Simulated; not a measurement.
Ti2FeS4 (Heideite), space group C2/m: site moment.

Computed with an electronic-structure code: PBEsol with U = 3 eV on Ti d and U = 4.5 eV on Fe d; plane-wave spin-polarised DFT, collinear, default PAW files, self-consistent single point. Run with cutoff 420 eV, 8×5×5 k-mesh, Fermi-Dirac occupations, smearing width 0.02 eV, search for lower states off, initial order antiferro q=(0,1/2,1/2) +--++-, supercell matrix ([1, 0, 0], [0, 2, 0], [0, 1, 1]), start orbitals matrices of the lowest run so far, starting moments on Fe and Ti, summing to 0 μB. Functional: PBEsol with U = 3 eV on Ti d and U = 4.5 eV on Fe d. The state is antiferromagnetic and need not be the lowest. The cell is a database entry; whether it is the phase that this substance takes at low temperature was not checked, so the results belong to this structure alone. The program's own search for lower states was off in the run that this rests on.

The database entry behind the starting cell has ideal inner coordinates that were not refined, so it need not match the best structure at ambient conditions.

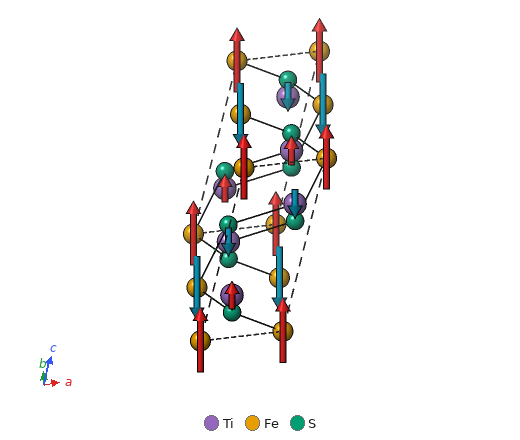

Site moment as arrows, the longest 3.43 μB. Up and down stand for the sign. Arrows give size and sign along the axis of quantisation, drawn up and down the page. Each arrow also spans its atom, so small moments look longer than they are. The two directions have two colours. Bonds to atoms that aren't drawn are left out. Some periodic images of atoms are drawn too.

**Question.** Describe the result.

Opposed moments of equal size cancel, so the cell has no net moment. Of the site moment by atom, the largest in size is 3.43 μB, on Fe5.

Cost of the run (SCF, PBEsol+U, spin-polarised, Ti2FeS4, 14 atoms, k-mesh 8×5×5, cutoff 420 eV): 2.1 min of wall time on 8 threads of Intel Xeon at 2.70GHz, shared host.

[Hosts, paths, dates, database ids (printed as entryN), source tags and the programs' standing remarks are cut or masked in the printed files.]

[Where a cell is said to come from a database of computed structures, the database is the Materials Project.]
